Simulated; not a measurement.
# Where P_B puts its levels in the gap of BP (F-43m)

Charge states of P_B in BP (F-43m), set against the band edges. Model: a cell of 54 host atoms with 1 B taken out and 1 P put in.

Program: an electronic-structure code. Level of theory: place-levels on HSE06 runs: charge-transition levels and formation energies with image-charge correction and potential alignment at the atomic sites; PAW set soft_1. Results are calculated unless marked as measured.

In doubt: the hybrid run may have settled on a false gap or state (in some of the runs), so the values of those runs are not to be relied on; a hybrid run on one k-point (in some of the runs), which bears on gaps, levels and energies.

## Step 1: Starting point

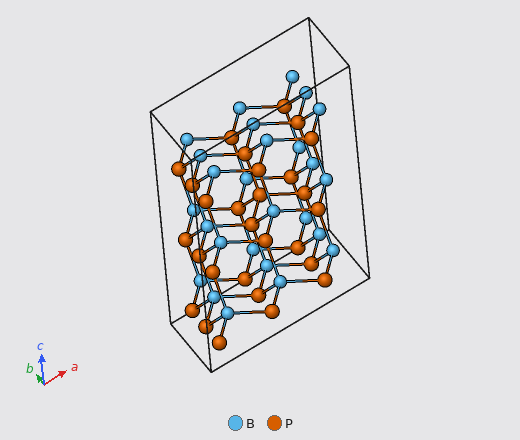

Start, viewed slightly off an axis; boron blue, phosphorus orange.

The cell holds 54 atoms: 26 B and 28 P. Cell: a = 9.623 Å, b = 9.623 Å, c = 9.623 Å, α = 60.0°, β = 60.0°, γ = 60.0°. It derives from BP (space group F-43m). Nearest the centre at fractional (0.667, 0.333, 0.667): P47 at 0.00 Å, P22 at 1.96 Å, P24 at 1.96 Å, P40 at 1.96 Å, P28 at 1.96 Å, B41 at 3.21 Å, B53 at 3.21 Å, B35 at 3.21 Å.

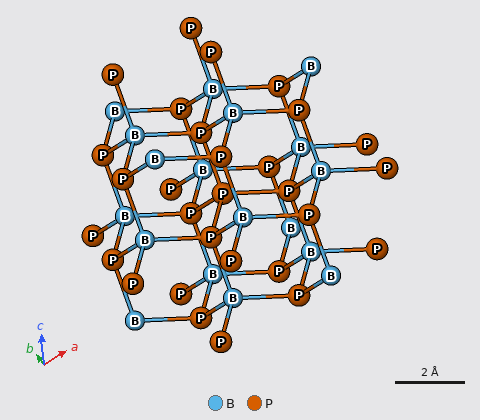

The atoms within 5 Å of the centre.

As a file:

```xyz
54
Lattice="0.0000 6.8046 6.8046 6.8046 0.0000 6.8046 6.8046 6.8046 0.0000" Properties=species:S:1:pos:R:3 pbc="T T T"
B     0.0000    0.0000    0.0000
P     3.4023    3.4023    3.4023
B     2.2682    2.2682    0.0000
P     5.6705    5.6705    3.4023
B     4.5364    4.5364    0.0000
P     7.9386    7.9386    3.4023
B     2.2682    0.0000    2.2682
P     5.6705    3.4023    5.6705
B     4.5364    2.2682    2.2682
P     7.9386    5.6705    5.6705
B     6.8046    4.5364    2.2682
P    10.2068    7.9386    5.6705
B     4.5364    0.0000    4.5364
P     7.9386    3.4023    7.9386
B     6.8046    2.2682    4.5364
P    10.2068    5.6705    7.9386
B     9.0727    4.5364    4.5364
P    12.4750    7.9386    7.9386
B     0.0000    2.2682    2.2682
P     3.4023    5.6705    5.6705
B     2.2682    4.5364    2.2682
P     5.6705    7.9386    5.6705
B     4.5364    6.8046    2.2682
P     7.9386   10.2068    5.6705
B     2.2682    2.2682    4.5364
P     5.6705    5.6705    7.9386
B     4.5364    4.5364    4.5364
P     7.9386    7.9386    7.9386
B     6.8046    6.8046    4.5364
P    10.2068   10.2068    7.9386
B     4.5364    2.2682    6.8046
P     7.9386    5.6705   10.2068
B     6.8046    4.5364    6.8046
P    10.2068    7.9386   10.2068
B     9.0727    6.8046    6.8046
P    12.4750   10.2068   10.2068
B     0.0000    4.5364    4.5364
P     3.4023    7.9386    7.9386
B     2.2682    6.8046    4.5364
P     5.6705   10.2068    7.9386
B     4.5364    9.0727    4.5364
P     7.9386   12.4750    7.9386
B     2.2682    4.5364    6.8046
P     5.6705    7.9386   10.2068
B     4.5364    6.8046    6.8046
P     7.9386   10.2068   10.2068
P     6.8046    9.0727    6.8046
P    10.2068   12.4750   10.2068
B     4.5364    4.5364    9.0727
P     7.9386    7.9386   12.4750
B     6.8046    6.8046    9.0727
P    10.2068   10.2068   12.4750
B     9.0727    9.0727    9.0727
P    12.4750   12.4750   12.4750
```

The host's dielectric constants go in as inputs: 9.31 for the electrons alone, 9.42 with the ions, computed on the host (DFPT, PBEsol, on the r2SCAN cell), and a cell off the functional's own equilibrium shifts the ionic part.

The cell's shortest repeat is 9.6 Å.

## Step 2: What was run first

A transition level is the Fermi level at which two charge states cost the same, so each charge needs its own total energy, at its own relaxed structure.

Each atom starts 0.05 Å or so off its site in a random direction: a symmetric start keeps its symmetry, and would miss off-centre moves and Jahn–Teller distortions. Forces are taken on a 2×2×2 shifted mesh. The cell holds 2 electrons more than the neutral one, with a uniform background that keeps it neutral on the whole.

One state's input; the others differ in charge, spin, start and seed, and in occupations where the table says so.

Input file qm2.relax/input.yaml:

```yaml
crystal:
  lattice:
    - [0.0, 2.26818541, 2.26818541]
    - [2.26818541, 0.0, 2.26818541]
    - [2.26818541, 2.26818541, 0.0]
  atoms:
    - { symbol: B, position: [0.0, 0.0, 0.0] }
    - { symbol: P, position: [0.75, 0.75, 0.75] }
  supercell: [3, 3, 3]
  defects: [{ substitution: { at: 46, symbol: P } }]
total_charge: -2
basis:
  ecutwfc: 500
  xc_grid: 2
hamiltonian:
  xc: r2scan
  pseudopotentials: { kind: paw, paw: { folder: soft_1 } }
kpoints:
  mp_grid: { grid: [2, 2, 2], shift: [0.5, 0.5, 0.5] }
scf:
  occupations: { method: fixed }
  max_iter: 100
output:
  forces: true
  charged_corrections:
    epsilon: 9.31
    static_epsilon: 9.42
    defect_position: [0.666667, 0.333333, 0.666667]
relax:
  f_tol: 0.02
  max_steps: 60
  random_displacement: { amplitude: 0.05, seed: 5100 }
checkpoint:
  write: "../qm2.relax.run"
  compress: false
  write_wavefunctions: true
  write_every: 100000
```

Command:

```sh
$ dft run input.yaml --threads 8 --pin off --max-ram 18841MiB --backend cpu --events-out ev --progress --plain --runs-dir out
```

Exact exchange opens the gap and lessens the self-interaction that spreads bound carriers; this run is a single point that starts from the saved hybrid relaxation.

The run of this state that the levels use, under HSE06:

Input file qm2.hyb/input.yaml:

```yaml
crystal:
  checkpoint: "../qm2.hrelax.run"
  host: checkpoint
total_charge: -2
basis:
  ecutwfc: 420
  xc_grid: 2
hamiltonian:
  xc: hse06
  pseudopotentials: { kind: paw, paw: { folder: soft_1 } }
kpoints:
  mp_grid: { grid: [2, 2, 2], shift: [0.5, 0.5, 0.5] }
scf:
  occupations: { method: fixed }
  max_iter: 100
output:
  forces: true
  charged_corrections:
    epsilon: 9.31
    static_epsilon: 9.42
    defect_position: [0.666667, 0.333333, 0.666667]
  eigenvalues: true
  eigenstates: { localisation: true }
  populations: true
checkpoint:
  read: "../qm2.hrelax.run"
  write: "../qm2.hyb.run"
  compress: false
  write_wavefunctions: false
  write_every: 100000
```

Relaxations under r2SCAN at a 2×2×2 shifted mesh; times on 8 threads of Arm Neoverse V2, shared host:

| charge | moment (μB) | occupations | outcome | steps | largest displacement against the far atoms (Å) | time |
| --- | --- | --- | --- | --- | --- | --- |
| −2 | 0 | fixed | converged | 8 | 0.31 | 86 s |
| −1 | 1 | fixed | converged | 10 | 0.21 | 4.4 min |
| 0 | 0 | fixed | converged | 6 | 0.23 | 67 s |
| +1 | 1 | fixed | converged | 6 | 0.21 | 2.7 min |
| +2 | 0 | fixed | converged | 5 | 0.19 | 55 s |

Relaxations under HSE06 at one point at (¼, ¼, ¼); times on 8 threads of Arm Neoverse V2, shared host:

| charge | moment (μB) | occupations | outcome | steps | largest displacement against the far atoms (Å) | time |
| --- | --- | --- | --- | --- | --- | --- |
| −2 | 0 | fixed | converged | 7 | 0.31 | 3.8 min |
| −1 | 1 | fixed | converged | 7 | 0.32 | 6.6 min |
| 0 | 0 | fixed | converged | 4 | 0.27 | 98 s |
| +1 | 1 | fixed | converged | 4 | 0.22 | 3.3 min |
| +2 | 0 | fixed | converged | 3 | 0.21 | 75 s |

Single points under HSE06 at a 2×2×2 shifted mesh; times on 8 threads of Arm Neoverse V2, shared host:

| charge | moment (μB) | occupations | outcome | time |
| --- | --- | --- | --- | --- |
| −2 | 0 | fixed | converged | 4.4 min |
| −1 | 1 | fixed | converged | 6.8 min |
| 0 | 0 | fixed | converged | 2.5 min |
| +1 | 1 | fixed | converged | 5.7 min |
| +2 | 0 | fixed | converged | 2.8 min |

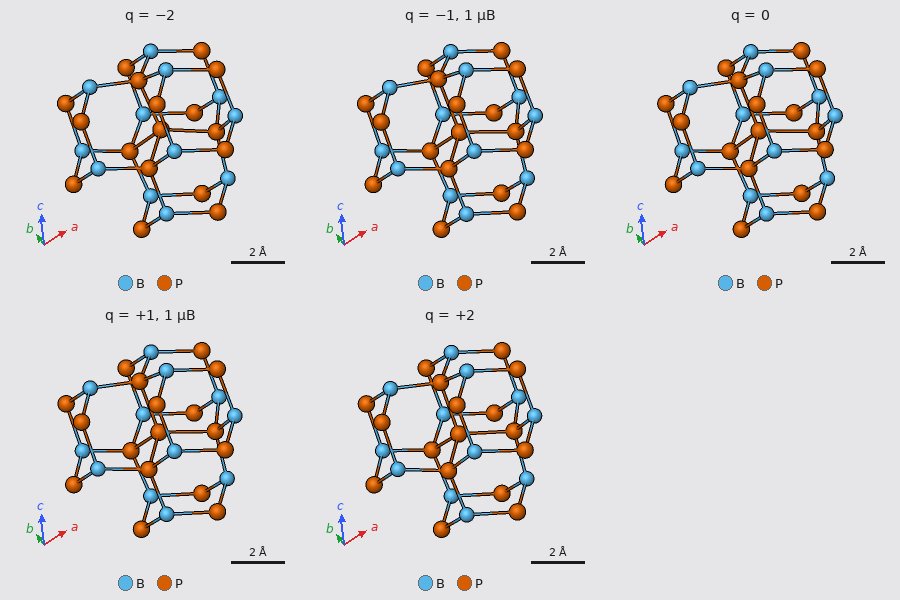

The structures near the centre after relaxation with HSE06, by charge.

Distances (Å) from P47 to the nearest atoms after relaxation with HSE06:

| charge | moment (μB) | 1. | 2. | 3. | 4. | 5. | 6. |
| --- | --- | --- | --- | --- | --- | --- | --- |
| −2 | 0 | P 2.13 | P 2.13 | P 2.16 | P 2.35 | B 3.12 | B 3.12 |
| −1 | 1 | P 2.14 | P 2.14 | P 2.17 | P 2.30 | B 3.13 | B 3.13 |
| 0 | 0 | P 2.19 | P 2.19 | P 2.19 | P 2.19 | B 3.12 | B 3.12 |
| +1 | 1 | P 2.17 | P 2.17 | P 2.17 | P 2.17 | B 3.19 | B 3.19 |
| +2 | 0 | P 2.15 | P 2.15 | P 2.15 | P 2.16 | B 3.22 | B 3.22 |

## Step 3: Levels against the band edges, HSE06

A charged cell interacts with its images and the background, and its potential has another zero than the host's. place-levels removes the first by a point-charge model, screened by the static dielectric constant since the ions have relaxed around the charge, and the second by comparing potentials at atoms far from the defect.

The host is a run of the defect-free crystal in the same cutoffs, grids and k-points, so that basis and sampling errors cancel in part in the differences. The host is run in a cell of 2 atoms on a matching mesh. Its band edges are searched through the zone by a band path, so the gap is smaller than, or equal to, that on the mesh. Chemical potentials are energies per atom of B (alpha-rhombohedral (B12)) and P (black phosphorus), run with the same functional and cutoff.

Input file levels.hyb.yaml:

```yaml
host:
  run: host.hyb.run
states: [qm2.hyb.run, qm1_M1.hyb.run, q0.hyb.run, qp1_M1.hyb.run, qp2.hyb.run]
geometry_from:
  qm2.hyb.run: qm2.hrelax.run
  qm1_M1.hyb.run: qm1_M1.hrelax.run
  q0.hyb.run: q0.hrelax.run
  qp1_M1.hyb.run: qp1_M1.hrelax.run
  qp2.hyb.run: qp2.hrelax.run
  host.hyb.run: host.hrelax.run
chemical_potentials:
  B:
    energy: -156.024767
    dataset: <sha256 of the dataset>
  P:
    energy: -756.091926
    dataset: "<sha256 of the dataset>"
```

Command:

```sh
$ dft place-levels levels.hyb.yaml -- --threads 8 --pin off --max-ram 18841MiB
```

Numbers of over 12 decimals in the logs are rounded to 6 here.

Log:

```text
[... repeated set-up lines and file paths are left out, and long positions are rounded to six places ...]
(+2/+1) 0.994 eV above the valence edge, 0.872 eV under the conduction edge
(+1/0) 1.529 eV above the valence edge, 0.337 eV under the conduction edge
(0/-1) 2.000 eV above the valence edge (+2.539 eV without the band-filling correction), in the conduction band; not on the lower envelope
(-1/-2) 1.937 eV above the valence edge (+3.036 eV without the band-filling correction), in the conduction band; not on the lower envelope
(0/-2) 1.968 eV above the valence edge (+2.787 eV without the band-filling correction), in the conduction band: charges between them are lowest nowhere
formation energy of charge +2: +1.638 eV with the Fermi level at the valence edge
formation energy of charge +1: +2.632 eV with the Fermi level at the valence edge
formation energy of charge 0: +4.161 eV with the Fermi level at the valence edge
formation energy of charge -1: +6.161 eV with the Fermi level at the valence edge
formation energy of charge -2: +8.098 eV with the Fermi level at the valence edge
  edges by hse06, gap 1.866 eV; the host is sampled to repeats of 19.25 Å
  the defect's cells are sampled to repeats of 19.25 Å, like sampling
  charge +2: -25270.9196 eV with its correction of +1.300 eV, at epsilon 9.42, aligned at sites: +0.1351 eV, mean over 19 atomic sites at or beyond 4.81 Å from the host's site at [0.6668, 0.3335, 0.6668] by the defect at [0.6667, 0.3333, 0.6667], with [...]
  charge +1: -25260.9890 eV with its correction of +0.434 eV, at epsilon 9.42, aligned at sites: +0.1764 eV, mean over 19 atomic sites at or beyond 4.81 Å from the host's site at [0.6668, 0.3335, 0.6668] by the defect at [0.6667, 0.3333, 0.6667], with [...]
  charge 0: +0.000 eV for its dipole among its images, +0.000 omitted
  charge -1: -25239.0471 eV with its correction of -0.017 eV, at epsilon 9.42, aligned at sites: +0.2745 eV, mean over 19 atomic sites at or beyond 4.81 Å from the host's site at [0.6668, 0.3335, 0.6668] by the defect at [0.6667, 0.3333, 0.6667], with [...]
  charge -2: -25227.0749 eV with its correction of +0.367 eV, at epsilon 9.42, aligned at sites: +0.3316 eV, mean over 19 atomic sites at or beyond 4.81 Å from the host's site at [0.6668, 0.3335, 0.6668] by the defect at [0.6667, 0.3333, 0.6667], with [...]
  of the host: (host) hybrid's levels can ripple along a path where its exchange mesh is coarse, and an extremum then takes the crest, of which none of its warnings tells: converge the edges in the exchange mesh (kpoints.mp_grid)
  of states[4] (qp2.hyb.run): how wide its charge is, is not read beside other atoms or cores, and a band state would take no correction. [...]
  of states[3] (qp1_M1.hyb.run): how wide its charge is, is not read beside other atoms or cores, and a band state would take no correction. [...]
  of states[2] (q0.hyb.run): its alignment with the host at atomic sites is doubtful: the mean over the far sites moves by -0.0732 eV from their farther parts to their nearer, more than 0.05 eV. [...]
  of states[1] (qm1_M1.hyb.run): how wide its charge is, is not read beside other atoms or cores, and a band state would take no correction. [...]
  of states[0] (qm2.hyb.run): how wide its charge is, is not read beside other atoms or cores, and a band state would take no correction. [...]
```

Wall time 0.25 s (8 threads of Arm Neoverse V2, shared host).

Levels between the charges placed, in eV above the valence top:

|  | gap (eV) | (+2/+1) | (+1/0) | (0/−1) | (−1/−2) |
| --- | --- | --- | --- | --- | --- |
| HSE06 | 1.87 | 0.99 | 1.53 | 2.00 | 1.94 |

Corrections by state:

| charge | moment (μB) | image terms and alignment (eV) | band filling (eV) | ε used | over the lowest of its charge, as the program ranks them, band filling apart (eV) |
| --- | --- | --- | --- | --- | --- |
| +2 | 0.0 | 1.300 | - | 9.42 | 0.000 |
| +1 | 1.0 | 0.434 | - | 9.42 | 0.000 |
| 0 | 0.0 | 0.000 | - | - | 0.000 |
| −1 | 1.0 | -0.017 | -0.540 | 9.42 | 0.000 |
| −2 | 0.0 | 0.367 | -1.638 | 9.42 | 0.000 |

From the program's caveats on the states, each cut to its opening words:

- charge +2, +1 (1 μB), −1 (1 μB), −2: how wide its charge is, is not read beside other atoms or cores, and a band state would take no correction
- charge +2: its alignment with the host at atomic sites is doubtful: the mean over the far sites moves by -0.1790 eV from their farther parts to their nearer, more than [...]
- charge +1 (1 μB): its alignment with the host at atomic sites is doubtful: the mean over the far sites moves by -0.1179 eV from their farther parts to their nearer, more than [...]
- charge +1 (1 μB): the host's ions (past the first shell or, of a walk that freed a part, those that it held) aren't shown at rest: they stand up to 0.030 Å off their sites, 8.45 [...]
- charge +1 (1 μB), −1 (1 μB): flagged: stability check not made
- charge 0: its alignment with the host at atomic sites is doubtful: the mean over the far sites moves by -0.0732 eV from their farther parts to their nearer, more than [...]
- charge −1 (1 μB): a band-filling correction moves a carrier to the host's band edge, which changes its energy by -0.540 eV
- charge −1 (1 μB): the host's ions (past the first shell or, of a walk that freed a part, those that it held) aren't shown at rest: they stand up to 0.043 Å off their sites, 7.34 [...]
- charge −1 (1 μB), −2: filled levels lie above empty ones at the fixed electron count
- charge −1 (1 μB), −2: flagged: frontier gap under zero transfer term shift
- charge −2: a band-filling correction moves a carrier to the host's band edge, which changes its energy by -1.638 eV
- charge −2: the host's ions (past the first shell or, of a walk that freed a part, those that it held) aren't shown at rest: they stand up to 0.050 Å off their sites, 3.79 [...]

The host's formation energy from the elements is -0.509 eV per atom; it sets how far the chemical potentials can move.

Limit set by the element alone; other compounds of these elements are not counted. Chemical potentials from the elements' reference states: B 0.00 eV, P -1.02 eV. Formation energy by charge state (B-rich; gap 1.87 eV):

| charge | at valence top (eV) | at conduction bottom (eV) | correction included (eV) |
| --- | --- | --- | --- |
| +2 | 2.66 | 6.39 | 1.30 |
| +1 | 3.65 | 5.52 | 0.43 |
| 0 | 5.18 | 5.18 | 0.00 |
| −1 | 7.18 | 5.31 | -0.56 |
| −2 | 9.12 | 5.38 | -1.27 |

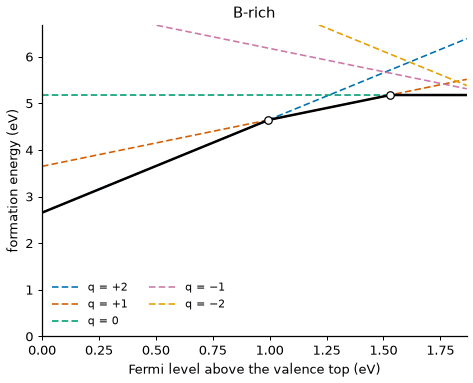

Formation energy against Fermi level; the thick line follows the lowest charge state and circles mark the transition levels.

Limit set by the element alone; other compounds of these elements are not counted. Chemical potentials from the elements' reference states: P 0.00 eV, B -1.02 eV. Formation energies (P-rich), with the Fermi level at the valence top and at the conduction bottom (gap 1.87 eV):

| charge | at valence top (eV) | at conduction bottom (eV) | correction included (eV) |
| --- | --- | --- | --- |
| +2 | 0.62 | 4.35 | 1.30 |
| +1 | 1.61 | 3.48 | 0.43 |
| 0 | 3.14 | 3.14 | 0.00 |
| −1 | 5.14 | 3.28 | -0.56 |
| −2 | 7.08 | 3.35 | -1.27 |

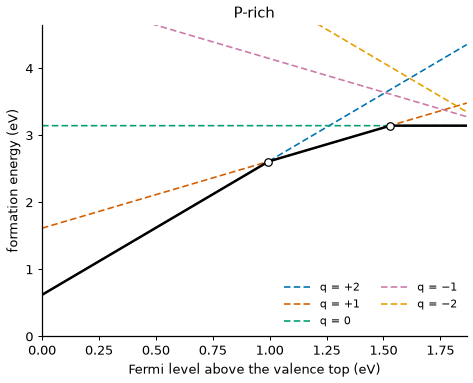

Formation energy against Fermi level; the thick line follows the lowest charge state and circles mark the transition levels.

## Step 4: Outcome

| Quantity | Value |
| --- | --- |
| gap of the host | 1.87 eV (HSE06) |
| level (plus 2/plus 1) | 0.99 eV above the valence top |
| level (plus 1/0) | 1.53 eV above the valence top |
| level (0/minus 1) | 2.00 eV above the valence top, past the conduction bottom, not a change between lowest states (2.54 eV above the valence top without the band-filling term) |
| level (minus 1/minus 2) | 1.94 eV above the valence top, past the conduction bottom, not a change between lowest states (3.04 eV above the valence top without the band-filling term) |
| lowest of the charges placed, just above the valence top (0.02 eV) | +2 |
| lowest of the charges placed, just below the conduction bottom (0.02 eV) | 0 |
| lowest formation energy at mid-gap of the charges run, B-rich | 4.52 eV |
| lowest formation energy at mid-gap of the charges run, P-rich | 2.49 eV |

What this shows: Of the charges placed (−2, −1, 0, +1 and +2), the lowest changes at 0.99 eV (+2/+1) and 1.53 eV (+1/0) above the valence top, in a gap of 1.87 eV. (+1/0) lies nearer to a band edge than the share of the finite-size correction in it (0.43 eV), and that correction holds for a localised charge alone. Charges above +2 were not placed, so these runs say nothing of levels that involve them. States placed: +2 at 0 μB; +1 at 1 μB; 0 at 0 μB; −1 at 1 μB; −2 at 0 μB. Other spin states or structures, where not listed, weren't placed. The program finds carriers beyond a band edge of the host and adds a band-filling term at charge −2 (-1.64 eV) and −1 (-0.54 eV); steps to such a charge show no bound level, and a defect level inside a band would be read the same way. The program doubts the alignment of potentials for at least one state, a sign that the cell is small. Keep in mind: force components of up to 0.96 eV/Å remain in a run at the final settings.

[Logs are printed without paths, hosts, clocks, repeated set-up lines and the standing remarks that a program may print on its own settings, such as how far it seeks lower states.]

[Hosts, paths, dates, database ids (printed as entryN), source tags and the programs' standing remarks are cut or masked in the printed files.]

[Where a table of states has a column of steps, it counts the stored structures, which are thinned; the runs took as many ionic steps or more.]

[A defect's name tells the site on which it was built; relaxed atoms can leave that site.]

[For some hosts the program warned that the k-mesh of the response run may be too coarse for force constants and the static dielectric constant; such warnings are not shown here.]
